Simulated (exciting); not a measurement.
The Ba L₃ edge of atom 1 in Ba2ZrO4, space group I4/mmm, with 1 O at 2.45 Å, 4 O at 2.91 Å and 4 O at 2.99 Å (9-fold, site symmetry 4mm), was computed at 2 levels: exchange and screened direct term (singlet BSE) and independent particles. Common settings: exciting, all-electron LAPW+lo, LDA, 2×2×3 shifted k points, 70 conduction bands, |G+q| up to 3 bohr⁻¹ (2 in the exchange term), full RPA screening with nempty = 103, Lorentzian half width 1.66 eV.

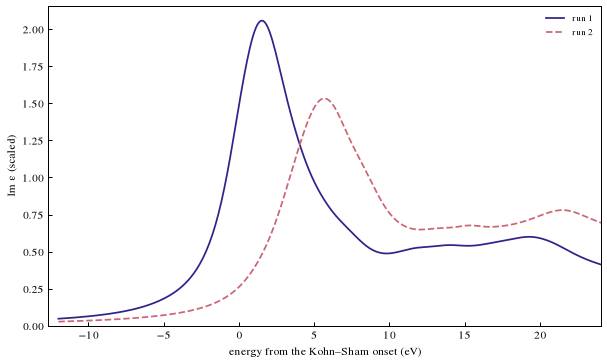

Energy from the Kohn–Sham onset, core level to the lowest empty state found on the meshes used; all runs on one relative scale.

**Question.** Which run is which, and why?

Run 1: exchange and screened direct term (singlet BSE); highest local maximum in the window at 1.5 eV. Run 2: independent particles; highest local maximum in the window at 5.6 eV. The attractive direct term pulls weight down: the curves pass 0.31 at -3.3 and 0.4 eV in the order of the runs. Fine structure above the first lines is partly noise of the 12-point mesh.

Measured cost of this study's runs, whether or not they are used above (exciting, LDA, LAPW, Ba2ZrO4, 7 atoms), on shared hosts:

| run | k-mesh | empty bands | hardware | runs | wall time |
| --- | --- | --- | --- | --- | --- |
| SCF | 3×3×4 | – | 4 MPI ranks of Arm Neoverse V1 | 2 | 2.7 to 2.9 min each |
| core-level BSE | 2×2×3 | 70 | 4 MPI ranks of Arm Neoverse V1 | 1 | 21 min |
| independent-particle core spectrum, from stored matrix elements | 2×2×3 | 70 | 4 threads of Arm Neoverse V1 | 1 | 3 s |
| core-level BSE without the direct term, from stored matrix elements | 2×2×3 | 70 | 4 threads of Arm Neoverse V1 | 1 | 21 s |

Each time is that of one step. Some steps read the files of earlier runs, which need not all be listed here.

[Hosts, paths, dates, database ids (printed as entryN), source tags and the programs' standing remarks are cut or masked in the printed files.]
